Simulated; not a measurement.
# Structure of La₅Sb₃

La₅Sb₃, hexagonal, space group P6₃/mcm (No. 193); a = 9.573 Å and c = 6.663 Å. This is the relaxed structure, by PBE.

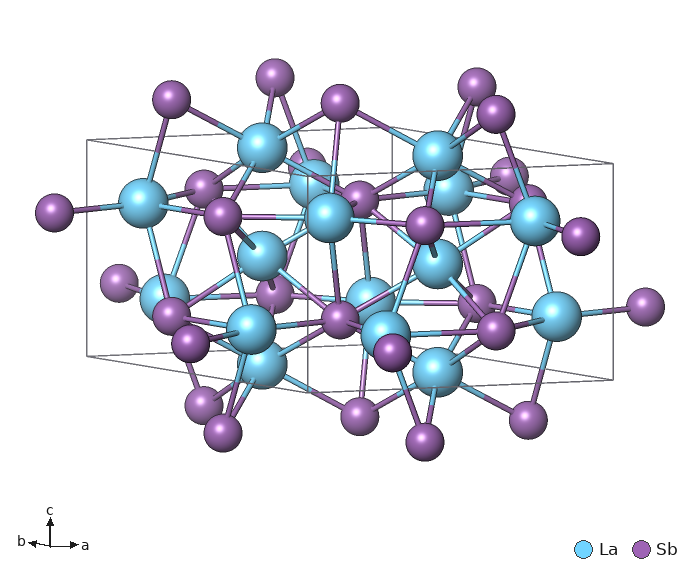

Thin lines mark the conventional cell. Atoms beyond the cell are drawn where they complete the neighbours of those inside.

Of the 10 La atoms in the cell, 4 have six Sb neighbours, 3.41 Å away. The other 6 have five Sb neighbours, two at 3.24 Å and three at 3.45–3.55 Å. Each Sb is bound to nine La. Taken together, the bonds run through the whole crystal in three dimensions.

With 2 formula units in a cell of 528.9 Å³ the density is 6.66 g/cm³. The run says nothing on whether this crystal structure is the stable one.

Cost of the run (cell relaxation, PBE, spin-polarised, La5Sb3, 16 atoms, k-mesh 5×5×6, cutoff 420 eV): 6.2 min of wall time on 4 threads of Arm Neoverse V1, shared host.
